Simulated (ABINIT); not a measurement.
# A GW run on BN (P6_3/mmc) in ABINIT, with inputs changed

Aim: change inputs of a GW run on BN (P6_3/mmc) and see what moves.

Program: ABINIT 10.8.3. Level of theory: PBE and many-body steps on it, plane waves. Results are calculated unless marked as measured.

## (1) The starting structure

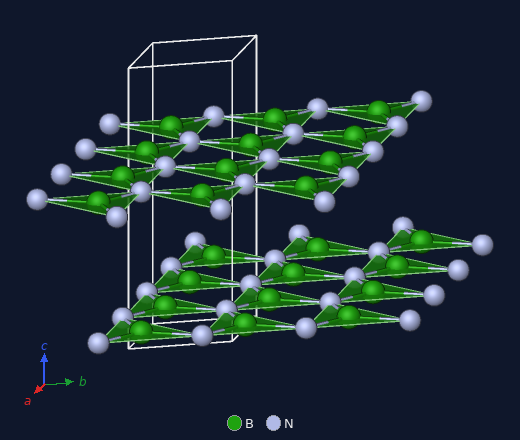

The cell as given, slightly off an axis (boron green, nitrogen light blue). 4×3×1 cells are drawn. Some periodic images of atoms are drawn too.

The cell and positions come from the Crystallography Open Database and are kept as given unless a step says otherwise.

## (2) Screening, 6×6×2 mesh, 75 bands, screening to 163.3 eV

This step: ABINIT 10.8.3; RPA screening on PBE, plane waves, norm-conserving pseudopotentials.

The RPA dielectric matrix is built and inverted for each q.

Contents of run.abi:

```
acell 3*1.0 Angstrom
rprim 
  2.503989999987 0.000000000003 0.000000000000
  -1.251994999996 2.168518950810 0.000000000000
  0.000000000000 0.000000000000 6.661200000000
ntypat 2
znucl 5 7
natom 4
typat 1 1 2 2
xred 
  0.333333333333 0.666666666667 0.250000000000
  0.666666666667 0.333333333333 0.750000000000
  0.333333333333 0.666666666667 0.750000000000
  0.666666666667 0.333333333333 0.250000000000
pp_dirpath "pseudos"
pseudos "B.upf, N.upf"
ecut 36
ngkpt 6 6 2
nshiftk 1
shiftk 0 0 0
kptopt 1
chksymbreak 0
istwfk *1
occopt 1
irdwfk 1
optdriver 3
nband 75
ecuteps 6
inclvkb 2
awtr 1
symchi 1
indata_prefix "in"
outdata_prefix "out"
tmpdata_prefix "tmp"
```

Launch:

```sh
$ OMP_NUM_THREADS=1 mpirun -n 8 abinit run.abi > log
```

Output:

```text
.Version 10.8.3 of ABINIT. v10.8.2 released Aug 2026.

 Symmetries : space group P6_3/m m c (#194); Bravais hP (primitive hexag.)
[... echo of the input left out ...]
== DATASET  1 ==================================================================
-   mpi_nproc: 8, omp_nthreads: 1 (-1 if OMP is not activated)

--- !DatasetInfo
iteration_state: {dtset: 1, }
dimensions: {natom: 4, nkpt: 14, mband: 75, nsppol: 1, nspinor: 1, nspden: 1, mpw: 2542, }
cutoff_energies: {ecut:  36.0, pawecutdg:  -1.0, }
electrons: {nelect:   1.60000000E+01, charge:   0.00000000E+00, occopt:   1.00000000E+00, tsmear:   1.00000000E-02, }

 SCREENING: Calculation of the susceptibility and dielectric matrices

 Based on a program developped by R.W. Godby, V. Olevano, G. Onida, and L. Reining.
 Incorporated in ABINIT by V. Olevano, G.-M. Rignanese, and M. Torrent.
.Using double precision arithmetic ; gwpc =  8

[... cell and pseudopotentials left out ...]
--------------------------------------------------------------------------------

 ==== K-mesh for the wavefunctions ====
 Number of points in the irreducible wedge :    14
[... list of points left out ...]
 Together with 24 symmetry operations and time-reversal symmetry
 yields    72 points in the full Brillouin Zone.

 ==== Q-mesh for the screening function ====
 Number of points in the irreducible wedge :    14
[... list of points left out ...]
 Together with 24 symmetry operations and time-reversal symmetry
 yields    72 points in the full Brillouin Zone.

 setmesh: FFT mesh size selected  =    15x   15x   48
          total number of points  =        10800

 vcoul_init : cutoff-mode = AUXILIARY_FUNCTION
 q-points for optical limit:   1
     1)      0.000010    0.000020    0.000030

- screening: taking advantage of time-reversal symmetry
- Maximum band index for partially occupied states nbvw = 8
- Remaining bands to be divided among processors   nbcw = 67
- Number of bands treated by each node ~8

 Number of electrons calculated from density =   16.0000; Expected =   16.0000
 average of density, n =  0.065550
 r_s =    1.5386
 omega_plasma =   24.6969 [eV]

 calculating chi0 at frequencies [eV] :
  1    0.000000E+00    0.000000E+00
  2    0.000000E+00    2.469694E+01

--------------------------------------------------------------------------------
  q-point number  1        q = ( 0.000000, 0.000000, 0.000000) [r.l.u.]
--------------------------------------------------------------------------------
[... chi0 elements left out ...]
 For q-point:  0.000010 0.000020 0.000030
  dielectric constant =   4.2272
  dielectric constant without local fields =   4.5493

  Average fulfillment of the sum rule on Im[epsilon] for q-point    1 :     78.23  [%]
[... wings left out ...]
  q-point number  2        q = ( 0.166667, 0.000000, 0.000000) [r.l.u.]
--------------------------------------------------------------------------------
[... chi0 elements left out ...]
  Average fulfillment of the sum rule on Im[epsilon] for q-point    2 :     86.51  [%]

 [... 12 further q-points ...]
```

Run time: 9.6 s. Hardware: 8 MPI ranks of Arm Neoverse V2, shared host; peak memory 0.92 GiB; 76 s of CPU time.

This step gave:

```
ε∞ with local fields, on this mesh, along the program's q direction : 4.227
the same without local fields                                       : 4.549
plasma frequency                                                    : 24.70 eV
plane waves in the screening matrix                                 : 187
```

Local fields lower ε∞ by 7 %. On a Γ-centred mesh this coarse the value itself is usually too large, while a short band sum pulls it down.

## (3) Base

The self-energy is evaluated for the states that the input lists, and the levels follow from it, in one-shot runs by the linearised quasiparticle equation.

This step: G0W0 on PBE, plane waves, norm-conserving pseudopotentials.

Changes to run.abi since step 2:

```diff
@@ -25,8 +25,19 @@
 irdwfk 1
-optdriver 3
+optdriver 4
 nband 75
+gwcalctyp 0
+ecutsigx 36
+symsigma 1
+nkptgw 3
+kptgw 
+  0.3333333333 0.3333333333 0.5000000000
+  0.5000000000 0.0000000000 0.0000000000
+  0.0000000000 0.0000000000 0.0000000000
+bdgw 
+  7 10
+  7 10
+  7 10
 ecuteps 6
-inclvkb 2
-awtr 1
-symchi 1
+irdscr 1
+ppmodel 1
 indata_prefix "in"
```

Output:

```text
.Version 10.8.3 of ABINIT. v10.8.2 released Aug 2026.

 Symmetries : space group P6_3/m m c (#194); Bravais hP (primitive hexag.)
[... echo of the input left out ...]
== DATASET  1 ==================================================================
-   mpi_nproc: 8, omp_nthreads: 1 (-1 if OMP is not activated)

--- !DatasetInfo
iteration_state: {dtset: 1, }
dimensions: {natom: 4, nkpt: 14, mband: 75, nsppol: 1, nspinor: 1, nspden: 1, mpw: 2542, }
cutoff_energies: {ecut:  36.0, pawecutdg:  -1.0, }
electrons: {nelect:   1.60000000E+01, charge:   0.00000000E+00, occopt:   1.00000000E+00, tsmear:   1.00000000E-02, }

 SIGMA: Calculation of the GW corrections

 Based on a program developped by R.W. Godby, V. Olevano, G. Onida, and L. Reining.
 Incorporated in ABINIT by V. Olevano, G.-M. Rignanese, and M. Torrent.
.Using double precision arithmetic ; gwpc =  8

[... cell and pseudopotentials left out ...]
--------------------------------------------------------------------------------

 ==== K-mesh for the wavefunctions ====
 Number of points in the irreducible wedge :    14
[... list of points left out ...]
 Together with 24 symmetry operations and time-reversal symmetry
 yields    72 points in the full Brillouin Zone.

 ==== Q-mesh for screening function ====
 Number of points in the irreducible wedge :    14
[... list of points left out ...]
 Together with 24 symmetry operations and time-reversal symmetry
 yields    72 points in the full Brillouin Zone.

 vcoul_init : cutoff-mode = AUXILIARY_FUNCTION
 q-points for optical limit:   1
     1)      0.000010    0.000020    0.000030
 setmesh: FFT mesh size selected  =    24x   24x   72
          total number of points  =        41472

 Number of electrons calculated from density =   16.0000; Expected =   16.0000
 average of density, n =  0.065550
 r_s =    1.5386
 omega_plasma =   24.6969 [eV]

 === KS Band Gaps ===
  >>>> For spin  1
   Minimum direct gap =   4.6696 [eV], located at k-point      :   0.3333  0.3333  0.5000
   Fundamental gap    =   4.3142 [eV], Top of valence bands at :   0.3333  0.3333  0.5000
                                       Bottom of conduction at :   0.5000  0.0000  0.0000
 SIGMA fundamental parameters:
 PLASMON POLE MODEL  1
 number of plane-waves for SigmaX                 2481
 number of plane-waves for SigmaC and W            187
 number of plane-waves for wavefunctions          2481
 number of bands                                    75
 number of independent spin polarizations            1
 number of spinorial components                      1
 number of k-points in IBZ                          14
 number of q-points in IBZ                          14
 number of symmetry operations                      24
 number of k-points in BZ                           72
 number of q-points in BZ                           72
 number of frequencies for dSigma/dE                 9
 frequency step for dSigma/dE [eV]                0.25
 number of omega for Sigma on real axis              0
 max omega for Sigma on real axis  [eV]           0.00
 zcut for avoiding poles [eV]                     0.10

 EPSILON^-1 parameters (SCR file):
 dimension of the eps^-1 matrix on file            187
 dimension of the eps^-1 matrix used               187
 number of plane-waves for wavefunctions          2481
 number of bands                                    75
 number of q-points in IBZ                          14
 number of frequencies                               2
 number of real frequencies                          1
 number of imag frequencies                          1

 matrix elements of self-energy operator (all in [eV])

 Perturbative Calculation

--- !SelfEnergy_ee
iteration_state: {dtset: 1, }
kpoint     : [   0.333,    0.333,    0.500, ]
spin       : 1
KS_gap     :    4.670
QP_gap     :    6.065
Delta_QP_KS:    1.395
data: !SigmaeeData |
     Band     E0 <VxcDFT>   SigX SigC(E0)      Z dSigC/dE  Sig(E)    E-E0       E
        7   2.782 -16.631 -20.009   2.742   0.802  -0.247 -17.141  -0.510   2.272
        8   2.782 -16.631 -20.009   2.742   0.802  -0.247 -17.141  -0.510   2.272
        9   7.451 -10.920  -5.614  -4.237   0.829  -0.207 -10.035   0.886   8.337
       10   7.451 -10.920  -5.614  -4.237   0.829  -0.207 -10.035   0.886   8.337

--- !SelfEnergy_ee
iteration_state: {dtset: 1, }
kpoint     : [   0.500,    0.000,    0.000, ]
spin       : 1
KS_gap     :    4.750
QP_gap     :    6.085
Delta_QP_KS:    1.334
data: !SigmaeeData |
     Band     E0 <VxcDFT>   SigX SigC(E0)      Z dSigC/dE  Sig(E)    E-E0       E
        7   1.355 -14.859 -18.688   2.828   0.802  -0.247 -15.661  -0.802   0.553
        8   2.345 -16.390 -19.991   2.874   0.800  -0.250 -16.971  -0.582   1.764
[...]
--- !SelfEnergy_ee
iteration_state: {dtset: 1, }
kpoint     : [   0.000,    0.000,    0.000, ]
spin       : 1
KS_gap     :    6.581
QP_gap     :    7.598
Delta_QP_KS:    1.017
data: !SigmaeeData |
     Band     E0 <VxcDFT>   SigX SigC(E0)      Z dSigC/dE  Sig(E)    E-E0       E
[...]
8   1.476 -18.428 -22.813   3.486   0.809  -0.236 -19.155  -0.726   0.749
        9   8.056  -8.606  -4.434  -3.830   0.850  -0.177  -8.316   0.290   8.347
       10  13.045 -13.670  -7.110  -4.794   0.801  -0.249 -12.256   1.415  14.460

== END DATASET(S) ==============================================================
================================================================================

 -outvars: echo values of variables after computation  --------
           etotal      0.0000000000E+00
            nband          75
             nkpt          14
          spgroup         194
 [... the other variables as echoed above ...]

 Calculation completed.
```

Elapsed: 5.5 s, on 8 MPI ranks; peak memory 0.98 GiB; 43 s of CPU time.

This step gave:

```yaml
g0w0_gap_on_the_points_computed: 5.576 eV
starting_gap_on_the_mesh: 4.314 eV
k_of_the_valence_top: 0.3333, 0.3333, 0.5
k_of_the_conduction_bottom: 0.5, 0, 0
z_at_the_valence_top: 0.802
z_at_the_conduction_bottom: 0.836
least_direct_g0w0_gap_on_the_computed_points: 6.065 eV
```

The gap on the mesh goes from 4.31 eV to 5.58 eV, a correction of +1.26 eV.

## (4) Broadening of the poles

Changes to run.abi since step 3:

```diff
@@ -42,2 +42,3 @@
 ppmodel 1
+zcut 0.5 eV
 indata_prefix "in"
```

Output:

```text
.Version 10.8.3 of ABINIT. v10.8.2 released Aug 2026.

 Symmetries : space group P6_3/m m c (#194); Bravais hP (primitive hexag.)
[... echo of the input left out ...]
== DATASET  1 ==================================================================
-   mpi_nproc: 8, omp_nthreads: 1 (-1 if OMP is not activated)

--- !DatasetInfo
iteration_state: {dtset: 1, }
dimensions: {natom: 4, nkpt: 14, mband: 75, nsppol: 1, nspinor: 1, nspden: 1, mpw: 2542, }
cutoff_energies: {ecut:  36.0, pawecutdg:  -1.0, }
electrons: {nelect:   1.60000000E+01, charge:   0.00000000E+00, occopt:   1.00000000E+00, tsmear:   1.00000000E-02, }

 SIGMA: Calculation of the GW corrections

 Based on a program developped by R.W. Godby, V. Olevano, G. Onida, and L. Reining.
 Incorporated in ABINIT by V. Olevano, G.-M. Rignanese, and M. Torrent.
.Using double precision arithmetic ; gwpc =  8

[... cell and pseudopotentials left out ...]
--------------------------------------------------------------------------------

 ==== K-mesh for the wavefunctions ====
 Number of points in the irreducible wedge :    14
[... list of points left out ...]
 Together with 24 symmetry operations and time-reversal symmetry
 yields    72 points in the full Brillouin Zone.

 ==== Q-mesh for screening function ====
 Number of points in the irreducible wedge :    14
[... list of points left out ...]
 Together with 24 symmetry operations and time-reversal symmetry
 yields    72 points in the full Brillouin Zone.

 vcoul_init : cutoff-mode = AUXILIARY_FUNCTION
 q-points for optical limit:   1
     1)      0.000010    0.000020    0.000030
 setmesh: FFT mesh size selected  =    24x   24x   72
          total number of points  =        41472

 Number of electrons calculated from density =   16.0000; Expected =   16.0000
[...]
number of plane-waves for wavefunctions          2481
 number of bands                                    75
 number of q-points in IBZ                          14
 number of frequencies                               2
 number of real frequencies                          1
 number of imag frequencies                          1

 matrix elements of self-energy operator (all in [eV])

 Perturbative Calculation

--- !SelfEnergy_ee
iteration_state: {dtset: 1, }
kpoint     : [   0.333,    0.333,    0.500, ]
spin       : 1
KS_gap     :    4.670
QP_gap     :    6.065
Delta_QP_KS:    1.395
data: !SigmaeeData |
     Band     E0 <VxcDFT>   SigX SigC(E0)      Z dSigC/dE  Sig(E)    E-E0       E
        7   2.782 -16.631 -20.009   2.742   0.802  -0.247 -17.141  -0.510   2.272
        8   2.782 -16.631 -20.009   2.742   0.802  -0.247 -17.141  -0.510   2.272
        9   7.451 -10.920  -5.614  -4.237   0.829  -0.207 -10.035   0.886   8.337
[...]
--- !SelfEnergy_ee
iteration_state: {dtset: 1, }
kpoint     : [   0.500,    0.000,    0.000, ]
spin       : 1
KS_gap     :    4.750
QP_gap     :    6.085
Delta_QP_KS:    1.334
data: !SigmaeeData |
     Band     E0 <VxcDFT>   SigX SigC(E0)      Z dSigC/dE  Sig(E)    E-E0       E
[...]
--- !SelfEnergy_ee
iteration_state: {dtset: 1, }
kpoint     : [   0.000,    0.000,    0.000, ]
spin       : 1
KS_gap     :    6.581
QP_gap     :    7.598
Delta_QP_KS:    1.017
data: !SigmaeeData |
     Band     E0 <VxcDFT>   SigX SigC(E0)      Z dSigC/dE  Sig(E)    E-E0       E
[...]
9   8.056  -8.606  -4.434  -3.830   0.850  -0.177  -8.316   0.290   8.347
       10  13.045 -13.670  -7.110  -4.797   0.800  -0.250 -12.259   1.411  14.456

== END DATASET(S) ==============================================================
================================================================================

 -outvars: echo values of variables after computation  --------
           etotal      0.0000000000E+00
            nband          75
             nkpt          14
          spgroup         194
 [... the other variables as echoed above ...]

 Calculation completed.
```

Run time: 5.5 s. Hardware: 8 MPI ranks; peak memory 0.98 GiB; 43 s of CPU time.

Numbers from this step:

| Item | Value |
| --- | --- |
| G0W0 gap on the points computed | 5.576 eV |
| starting gap on the mesh | 4.314 eV |
| k of the valence top | 0.3333, 0.3333, 0.5 |
| k of the conduction bottom | 0.5, 0, 0 |
| Z at the valence top | 0.802 |
| Z at the conduction bottom | 0.836 |
| least direct G0W0 gap on the computed points | 6.065 eV |

Against G0W0 in ABINIT (6×6×2 mesh, 75 bands, screening to 163.3 eV, Godby-Needs plasmon pole), the gap moves by +0.000 eV.

## (5) Smaller part of the screening matrix

Changes to run.abi since step 4:

```diff
@@ -39,6 +39,5 @@
   7 10
-ecuteps 6
+ecuteps 3
 irdscr 1
 ppmodel 1
-zcut 0.5 eV
 indata_prefix "in"
```

Output:

```text
.Version 10.8.3 of ABINIT. v10.8.2 released Aug 2026.

 Symmetries : space group P6_3/m m c (#194); Bravais hP (primitive hexag.)
[... echo of the input left out ...]
== DATASET  1 ==================================================================
-   mpi_nproc: 8, omp_nthreads: 1 (-1 if OMP is not activated)

--- !DatasetInfo
iteration_state: {dtset: 1, }
dimensions: {natom: 4, nkpt: 14, mband: 75, nsppol: 1, nspinor: 1, nspden: 1, mpw: 2542, }
cutoff_energies: {ecut:  36.0, pawecutdg:  -1.0, }
electrons: {nelect:   1.60000000E+01, charge:   0.00000000E+00, occopt:   1.00000000E+00, tsmear:   1.00000000E-02, }

 SIGMA: Calculation of the GW corrections

 Based on a program developped by R.W. Godby, V. Olevano, G. Onida, and L. Reining.
 Incorporated in ABINIT by V. Olevano, G.-M. Rignanese, and M. Torrent.
.Using double precision arithmetic ; gwpc =  8

[... cell and pseudopotentials left out ...]
--------------------------------------------------------------------------------

 ==== K-mesh for the wavefunctions ====
 Number of points in the irreducible wedge :    14
[... list of points left out ...]
 Together with 24 symmetry operations and time-reversal symmetry
 yields    72 points in the full Brillouin Zone.

 ==== Q-mesh for screening function ====
 Number of points in the irreducible wedge :    14
[... list of points left out ...]
 Together with 24 symmetry operations and time-reversal symmetry
 yields    72 points in the full Brillouin Zone.

 vcoul_init : cutoff-mode = AUXILIARY_FUNCTION
 q-points for optical limit:   1
     1)      0.000010    0.000020    0.000030
 setmesh: FFT mesh size selected  =    24x   24x   72
          total number of points  =        41472

 Number of electrons calculated from density =   16.0000; Expected =   16.0000
[...]
number of plane-waves for wavefunctions          2481
 number of bands                                    75
 number of q-points in IBZ                          14
 number of frequencies                               2
 number of real frequencies                          1
 number of imag frequencies                          1

 matrix elements of self-energy operator (all in [eV])

 Perturbative Calculation

--- !SelfEnergy_ee
iteration_state: {dtset: 1, }
kpoint     : [   0.333,    0.333,    0.500, ]
spin       : 1
KS_gap     :    4.670
QP_gap     :    6.103
Delta_QP_KS:    1.433
data: !SigmaeeData |
     Band     E0 <VxcDFT>   SigX SigC(E0)      Z dSigC/dE  Sig(E)    E-E0       E
        7   2.782 -16.631 -20.009   2.794   0.814  -0.229 -17.106  -0.475   2.306
        8   2.782 -16.631 -20.009   2.794   0.814  -0.229 -17.106  -0.475   2.306
        9   7.451 -10.920  -5.614  -4.155   0.832  -0.202  -9.963   0.958   8.409
[...]
--- !SelfEnergy_ee
iteration_state: {dtset: 1, }
kpoint     : [   0.500,    0.000,    0.000, ]
spin       : 1
KS_gap     :    4.750
QP_gap     :    6.109
Delta_QP_KS:    1.358
data: !SigmaeeData |
     Band     E0 <VxcDFT>   SigX SigC(E0)      Z dSigC/dE  Sig(E)    E-E0       E
[...]
--- !SelfEnergy_ee
iteration_state: {dtset: 1, }
kpoint     : [   0.000,    0.000,    0.000, ]
spin       : 1
KS_gap     :    6.581
QP_gap     :    7.362
Delta_QP_KS:    0.781
data: !SigmaeeData |
     Band     E0 <VxcDFT>   SigX SigC(E0)      Z dSigC/dE  Sig(E)    E-E0       E
[...]
9   8.056  -8.606  -4.434  -3.913   0.852  -0.173  -8.386   0.220   8.277
       10  13.045 -13.670  -7.110  -4.590   0.811  -0.233 -12.073   1.597  14.642

== END DATASET(S) ==============================================================
================================================================================

 -outvars: echo values of variables after computation  --------
           etotal      0.0000000000E+00
            nband          75
             nkpt          14
          spgroup         194
 [... the other variables as echoed above ...]

 Calculation completed.
```

Wall time 2.8 s (8 MPI ranks); peak memory 0.12 GiB; 22 s of CPU time.

This step gave:

* G0W0 gap on the points computed: 5.592 eV
* starting gap on the mesh: 4.314 eV
* k of the valence top: 0.3333, 0.3333, 0.5
* k of the conduction bottom: 0.5, 0, 0
* Z at the valence top: 0.814
* Z at the conduction bottom: 0.839
* least direct G0W0 gap on the computed points: 6.103 eV

(Continued in part 2 of 3.)

[Paths, hosts, dates, memory and timing lines, banners, echoed tables and standing remarks are left out of the program output.]

[Logs are printed without paths, hosts, clocks, repeated set-up lines and the standing remarks that a program may print on its own settings, such as how far it seeks lower states.]

[Runs of the session that timed out or met a known fault of the program may be left out.]

[Hosts, paths, dates, database ids (printed as entryN), source tags and the programs' standing remarks are cut or masked in the printed files.]

[G0W0 gaps are taken among the corrected bands and points alone; a level outside them can change the order at an edge.]

[Where the unnamed code stands beside ABINIT at settings called matched, ABINIT's density can come from a denser mesh and the files from another edition; pairs whose starting gaps differed by over 0.03 eV were left out, so agreement reads better than it is.]
